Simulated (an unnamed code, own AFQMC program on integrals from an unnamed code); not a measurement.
# BSiH (singlet): AFQMC on the coupled-cluster ladder at distance Si1–B2 = 1.895 Å, 6-31G

Aim: compute BSiH (singlet) with auxiliary-field quantum Monte Carlo on the same integrals as coupled cluster, and set the energies side by side.

Program: unnamed code, Gaussian basis, and an in-house AFQMC program on its integrals; all values are calculated. Level of theory: 6-31G, frozen cores. These are calculated values, not measurements.

To be run: Full CI; PBE (unrestricted); CCSD(T) on RHF; r2SCAN (unrestricted); PBE0 (unrestricted); B3LYP (unrestricted); wB97M-V (unrestricted); B2PLYP (unrestricted); Full CI; CCSDT(Q) on RHF; CCSDTQ on RHF; Phaseless AFQMC, CISD trial on RHF; Phaseless AFQMC, single-determinant trial on RHF; Free-projection AFQMC, CISD trial on RHF; UHF; CCSD(T) on UHF; CCSDT(Q) on UHF; CCSDTQ on UHF; Phaseless AFQMC, CISD trial on UHF; Phaseless AFQMC, single-determinant trial on UHF; Free-projection AFQMC, CISD trial on UHF.

9 further runs of the same task are left out: 9 that didn't finish.

## Step 1: The geometry

The geometry derives from a PBE0/def2-TZVP stationary point (not a proven minimum). One bond is set to the value named and the two fragments are kept rigid.

3 atoms, charge 0, spin multiplicity 1.

Atoms are counted from 1 here; the program's logs count them from 0.

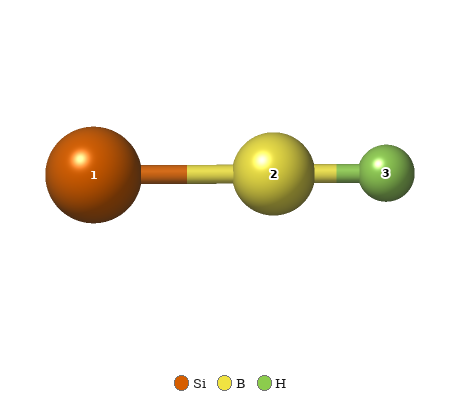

The structure; silicon orange, boron yellow, hydrogen green; atoms are numbered from 1 in the order of the file.

## Step 2: Full CI

in.yaml

```yaml
crystal:
  periodic: [false, false, false]
  atoms:
    - {symbol: Si, position_ang: [0.000000, 0.000000, 1.658754]}
    - {symbol: B, position_ang: [0.000000, 0.000000, -0.236394]}
    - {symbol: H, position_ang: [0.000000, 0.000000, -1.422360]}
basis:
  gaussian: {orbitals: 6-31G}
correlation: {method: fci, electrons: outside_noble_gas}
```

Launch:

```bash
$ dft run in.yaml --threads 1 --pin off --events-out ev --progress --plain --max-ram 16896MiB --backend cuda --devices 0, --max-vram 18GiB
```

The log of the run, shortened:

```text
Functional definition: HF
  name "HF"
  cite "Fock, Z. Phys. 61, 126 (1930) doi:10.1007/BF01340294"
  parent pbe
[...]
487 factors; integrals over basis functions are off by at most 1.5e-7 eV
[...]
mean field -8544.28774514 eV, -313.9967831076 hartree, gradient 5.2e-6 eV, S^2 0.000000; 5 other end points of the search recorded, 0 dependent functions left out; unrestricted orbitals would lower it
6 core orbitals not correlated: weight in the atoms' cores, before any rotation towards them, 1.000 or more for the frozen orbitals, at most 0.000 for the correlated occupied ones
reference -8544.28774514 eV, -313.9967831076 hartree; 4, 4 occupied and 14, 14 virtual orbitals, 487 factors
state -8547.57386254 eV, -314.1175456945 hartree
Total energy: -8547.57386254 eV, -314.1175456945 hartree
```

Run time: 14 s. Hardware: 1 × NVIDIA H100 80GB HBM3 with 1 thread of AMD EPYC 7R13 (Zen 3), shared host; peak host memory 1.5 GiB.

From the report: 2,341,648 determinants, symmetry A1.

## Step 3: PBE (unrestricted)

in.yaml, as its differences from that of step 2:

```diff
@@ -8,2 +8,4 @@
   gaussian: {orbitals: 6-31G}
-correlation: {method: fci, electrons: outside_noble_gas}
+magnetization: {spin_polarized: true, initial_magnetization: 0}
+hamiltonian: {xc: {name: PBE}}
+output: {orbitals: {seedname: orbitals}}
```

Launch:

```bash
$ dft run in.yaml --threads 1 --pin off --events-out ev --progress --plain --max-ram 5632MiB --backend cpu
```

The log of the run, shortened:

```text
Functional definition: PBE
  name "PBE"
  cite "Perdew, Burke & Ernzerhof, Phys. Rev. Lett. 77, 3865 (1996) doi:10.1103/PhysRevLett.77.3865"
  parent pbe
[...]
298 factors; integrals over basis functions are off by at most 2.5e-4 eV
[...]
mean field -8559.84364192 eV, -314.5684517702 hartree, gradient 4.0e-5 eV, S^2 1.000000; 11 other end points of the search recorded, 0 dependent functions left out
reference -8559.84366490 eV, -314.5684526145 hartree; 10, 10 occupied and 14, 14 virtual orbitals, 298 factors
Total energy: -8559.84366490 eV, -314.5684526145 hartree
```

Wall time 2.2 s (1 thread of AMD EPYC 7R13 (Zen 3), shared host); peak memory 1.5 GiB.

From the report: ⟨S²⟩ of the determinant 1.000 (pure singlet: 0.00). The determinant is far from a pure spin state, so its energy mixes those of several spin states (harmless only where they are near-degenerate, as at dissociation).

## Step 4: CCSD(T) on RHF

in.yaml, as its differences from that of step 3:

```diff
@@ -8,4 +8,3 @@
   gaussian: {orbitals: 6-31G}
-magnetization: {spin_polarized: true, initial_magnetization: 0}
-hamiltonian: {xc: {name: PBE}}
-output: {orbitals: {seedname: orbitals}}
+magnetization: {spin_polarized: false}
+correlation: {method: ccsd_t, electrons: outside_noble_gas, hamiltonian_folder: ham}
```

Launch:

```bash
$ dft run in.yaml --threads 1 --pin off --events-out ev --progress --plain --max-ram 16896MiB --backend cuda --devices 0, --max-vram 18GiB
```

The log of the run, shortened:

```text
Functional definition: HF
  name "HF"
  cite "Fock, Z. Phys. 61, 126 (1930) doi:10.1007/BF01340294"
  parent pbe
[...]
298 factors; integrals over basis functions are off by at most 2.5e-4 eV
[...]
mean field -8544.28773863 eV, -313.9967828683 hartree, gradient 4.2e-6 eV, S^2 0.000000; 5 other end points of the search recorded, 0 dependent functions left out; unrestricted orbitals would lower it
[...]
reference -8544.28773863 eV, -313.9967828683 hartree; 4, 4 occupied and 14, 14 virtual orbitals, 298 factors
second order -2.33940186 eV of doubles, -0.00000000 eV of singles
cycle   1  -3.08494603 eV  change   -9.1e-6 eV  update   3.2e-3
[...]
cycle   9  -3.08716359 eV  change  -9.5e-10 eV  update   4.6e-6
perturbative correction -0.09113002 eV, -0.0033489665 hartree
Total energy: -8547.46603224 eV, -314.1135830044 hartree
```

Wall time 5.5 s (1 × NVIDIA H100 80GB HBM3 with 1 thread of AMD EPYC 7R13 (Zen 3), shared host); peak host memory 1.5 GiB.

From the report: correlation -3.1783 eV; T1 0.016; largest double amplitude 0.19.

This run also writes the integrals to the folder ham.

## Step 5: r2SCAN (unrestricted)

in.yaml, as its differences from that of step 4:

```diff
@@ -8,3 +8,3 @@
   gaussian: {orbitals: 6-31G}
-magnetization: {spin_polarized: false}
-correlation: {method: ccsd_t, electrons: outside_noble_gas, hamiltonian_folder: ham}
+magnetization: {spin_polarized: true, initial_magnetization: 0}
+hamiltonian: {xc: {name: r2SCAN}}
```

Launch:

```bash
$ dft run in.yaml --threads 1 --pin off --events-out ev --progress --plain --max-ram 5632MiB --backend cpu
```

The log of the run, shortened:

```text
Functional definition: r2SCAN
  name "r2SCAN"
  cite "Furness, Kaplan, Ning, Perdew & Sun, J. Phys. Chem. Lett. 11, 8208 (2020) doi:10.1021/acs.jpclett.0c02405"
  cite "Furness, Kaplan, Ning, Perdew & Sun, J. Phys. Chem. Lett. 11, 9248 (2020) doi:10.1021/acs.jpclett.0c03077"
  parent r2scan
[...]
298 factors; integrals over basis functions are off by at most 2.5e-4 eV
[...]
mean field -8563.78553074 eV, -314.7133135123 hartree, gradient 1.3e-5 eV, S^2 1.000001; 9 other end points of the search recorded, 0 dependent functions left out
reference -8563.78553935 eV, -314.7133138286 hartree; 10, 10 occupied and 14, 14 virtual orbitals, 298 factors
Total energy: -8563.78553935 eV, -314.7133138286 hartree
```

Run time: 3.7 s. Hardware: 1 thread of AMD EPYC 7R13 (Zen 3), shared host; peak memory 1.5 GiB.

From the report: ⟨S²⟩ of the determinant 1.000 (pure singlet: 0.00). The determinant is far from a pure spin state, so its energy mixes those of several spin states (harmless only where they are near-degenerate, as at dissociation).

## Step 6: PBE0 (unrestricted)

in.yaml, as its differences from that of step 5:

```diff
@@ -9,2 +9,3 @@
 magnetization: {spin_polarized: true, initial_magnetization: 0}
-hamiltonian: {xc: {name: r2SCAN}}
+hamiltonian: {xc: {name: PBE0}}
+output: {orbitals: {seedname: orbitals}}
```

The command is unchanged.

The log of the run, shortened:

```text
Functional definition: PBE0
  name "PBE0"
  cite "Adamo & Barone, J. Chem. Phys. 110, 6158 (1999) doi:10.1063/1.478522"
  cite "Perdew, Burke & Ernzerhof, Phys. Rev. Lett. 77, 3865 (1996) doi:10.1103/PhysRevLett.77.3865"
  parent pbe
[...]
298 factors; integrals over basis functions are off by at most 2.5e-4 eV
[...]
mean field -8560.64119668 eV, -314.5977613671 hartree, gradient 2.0e-5 eV, S^2 1.000000; 6 other end points of the search recorded, 0 dependent functions left out
reference -8560.64121379 eV, -314.5977619959 hartree; 10, 10 occupied and 14, 14 virtual orbitals, 298 factors
Total energy: -8560.64121379 eV, -314.5977619959 hartree
```

It took 1.5 s on 1 thread of AMD EPYC 7R13 (Zen 3), shared host; peak memory 1.5 GiB.

From the report: ⟨S²⟩ of the determinant 1.000 (pure singlet: 0.00). The determinant is far from a pure spin state, so its energy mixes those of several spin states (harmless only where they are near-degenerate, as at dissociation).

## Step 7: B3LYP (unrestricted)

in.yaml, as its differences from that of step 6:

```diff
@@ -9,3 +9,2 @@
 magnetization: {spin_polarized: true, initial_magnetization: 0}
-hamiltonian: {xc: {name: PBE0}}
-output: {orbitals: {seedname: orbitals}}
+hamiltonian: {xc: {name: B3LYP}}
```

Launched as before.

The log of the run, shortened:

```text
Functional definition: B3LYP
  name "B3LYP"
  cite "Stephens, Devlin, Chabalowski & Frisch, J. Phys. Chem. 98, 11623 (1994) doi:10.1021/j100096a001"
  cite "Becke, Phys. Rev. A 38, 3098 (1988) doi:10.1103/PhysRevA.38.3098"
  cite "Lee, Yang & Parr, Phys. Rev. B 37, 785 (1988) doi:10.1103/PhysRevB.37.785"
  cite "Vosko, Wilk & Nusair, Can. J. Phys. 58, 1200 (1980) doi:10.1139/p80-159"
[...]
298 factors; integrals over basis functions are off by at most 2.5e-4 eV
[...]
mean field -8565.71329434 eV, -314.7841575182 hartree, gradient 1.8e-5 eV, S^2 1.000000; 5 other end points of the search recorded, 0 dependent functions left out
reference -8565.71345471 eV, -314.7841634115 hartree; 10, 10 occupied and 14, 14 virtual orbitals, 298 factors
Total energy: -8565.71345471 eV, -314.7841634115 hartree
```

It took 1.7 s on 1 thread of AMD EPYC 7R13 (Zen 3), shared host; peak memory 1.5 GiB.

From the report: ⟨S²⟩ of the determinant 1.000 (pure singlet: 0.00). The determinant is far from a pure spin state, so its energy mixes those of several spin states (harmless only where they are near-degenerate, as at dissociation).

## Step 8: wB97M-V (unrestricted)

in.yaml, as its differences from that of step 7:

```diff
@@ -9,2 +9,3 @@
 magnetization: {spin_polarized: true, initial_magnetization: 0}
-hamiltonian: {xc: {name: B3LYP}}
+hamiltonian: {xc: {name: wB97M-V}}
+output: {orbitals: {seedname: orbitals}}
```

The command is unchanged.

The log of the run, shortened:

```text
Functional definition: wB97M-V
  name "wB97M-V"
  cite "Mardirossian & Head-Gordon, J. Chem. Phys. 144, 214110 (2016) doi:10.1063/1.4952647"
  cite "Becke, J. Chem. Phys. 107, 8554 (1997) doi:10.1063/1.475007"
  cite "Vydrov & Van Voorhis, J. Chem. Phys. 133, 244103 (2010) doi:10.1063/1.3521275"
  # Of w^i u^j: cxij and so on, Table III.
[...]
  gx(w, u) = 1 - cx + cx01*u + cx10*w
[...]
298 factors; integrals over basis functions are off by at most 2.5e-4 eV
116 factors; integrals over basis functions are off by at most 7.6e-6 eV
[...]
mean field -8563.96573595 eV, -314.7199359318 hartree, gradient 1.6e-5 eV, S^2 1.000000; 5 other end points of the search recorded, 0 dependent functions left out
reference -8563.96576460 eV, -314.7199369844 hartree; 10, 10 occupied and 14, 14 virtual orbitals, 298 factors
Total energy: -8563.96576460 eV, -314.7199369844 hartree
```

Run time: 5.5 s. Hardware: 1 thread of AMD EPYC 7R13 (Zen 3), shared host; peak memory 1.5 GiB.

From the report: ⟨S²⟩ of the determinant 1.000 (pure singlet: 0.00). The determinant is far from a pure spin state, so its energy mixes those of several spin states (harmless only where they are near-degenerate, as at dissociation).

## Step 9: B2PLYP (unrestricted)

in.yaml, as its differences from that of step 8:

```diff
@@ -9,3 +9,3 @@
 magnetization: {spin_polarized: true, initial_magnetization: 0}
-hamiltonian: {xc: {name: wB97M-V}}
-output: {orbitals: {seedname: orbitals}}
+hamiltonian: {xc: {name: B2PLYP}}
+correlation: {electrons: outside_noble_gas}
```

Same command.

The log of the run, shortened:

```text
Functional definition: B2PLYP
  name "B2PLYP"
  cite "Grimme, J. Chem. Phys. 124, 034108 (2006) doi:10.1063/1.2148954"
  cite "Becke, Phys. Rev. A 38, 3098 (1988) doi:10.1103/PhysRevA.38.3098"
  cite "Lee, Yang & Parr, Phys. Rev. B 37, 785 (1988) doi:10.1103/PhysRevB.37.785"
[...]
298 factors; integrals over basis functions are off by at most 2.5e-4 eV
[...]
mean field -8559.35573266 eV, -314.5505214357 hartree, gradient 2.1e-6 eV, S^2 1.000000; 7 other end points of the search recorded, 0 dependent functions left out
6 core orbitals not correlated: weight in the atoms' cores, before any rotation towards them, 1.000 or more for the frozen orbitals, at most 0.000 for the correlated occupied ones
reference -8559.35583455 eV, -314.5505251800 hartree; 4, 4 occupied and 14, 14 virtual orbitals, 298 factors
second order -2.83458487 eV of doubles, -0.00000000 eV of singles
Total energy: -8560.12117247 eV, -314.5786508296 hartree
```

Run time: 1.3 s. Hardware: 1 thread of AMD EPYC 7R13 (Zen 3), shared host; peak memory 1.5 GiB.

From the report: ⟨S²⟩ of the determinant 1.000 (pure singlet: 0.00). The determinant is far from a pure spin state, so its energy mixes those of several spin states (harmless only where they are near-degenerate, as at dissociation).

## Step 10: Full CI

in.yaml

```yaml
hamiltonian:
  integrals:
    folder: ../ham
correlation: {method: fci}
```

Launch:

```bash
$ dft run in.yaml --threads 1 --pin off --events-out ev --progress --plain --max-ram 16896MiB --backend cuda --devices 0, --max-vram 18GiB
```

The log of the run:

```text
Functional definition: HF
  name "HF"
  cite "Fock, Z. Phys. 61, 126 (1930) doi:10.1007/BF01340294"
  parent pbe
  exchange = exact_x
  correlation = 0
reference -8544.28773863 eV, -313.9967828683 hartree; 4, 4 occupied and 14, 14 virtual orbitals, 298 factors
state -8547.57384530 eV, -314.1175450613 hartree
Total energy: -8547.57384530 eV, -314.1175450613 hartree
```

Wall time 17 s (1 × NVIDIA H100 80GB HBM3 with 1 thread of AMD EPYC 7R13 (Zen 3), shared host); peak host memory 1.5 GiB.

From the report: 2,341,648 determinants.

(Part 1 of 3 ends here.)
